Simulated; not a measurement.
# Second-order quadrupolar lines: ⁷¹Ga in GaN

GaN (space group P6₃mc, No. 186). The field gradients at the nuclei come from a PBE calculation by the program. ⁷¹Ga has spin 3/2. Drawn is its central transition under fast spinning, to second order in the quadrupolar coupling, with 0.25 ppm of broadening; dotted lines mark the isotropic shift.

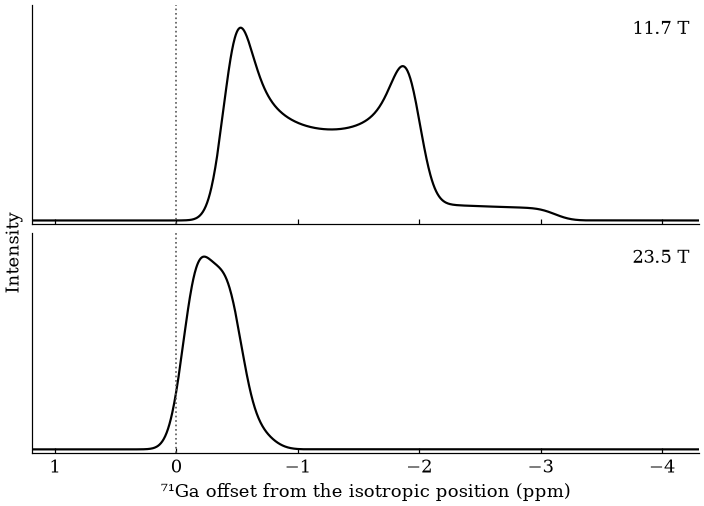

| site | neighbours | atoms in the computed cell | C_Q (MHz) | η |
| --- | --- | --- | --- | --- |
| Ga | four N at 1.94 Å | 2 | 1.08 | 0.00 |

The steps and horns of the line aren't separate sites; they belong to crystallites turned differently against the field. The second-order effect pulls the line to the right of its isotropic position, the centre of gravity of Ga by 1.2 ppm at 11.7 T and by 0.3 ppm at 23.5 T. In ppm it falls with the square of the field, so the line also narrows by the same factor, 4.0.

Cost of the run (SCF and fields at the nuclei, PBE, GaN, 4 atoms, k-mesh 10×10×6, cutoff 420 eV): 1.4 s of wall time on 4 threads of Arm Neoverse V1, shared host.
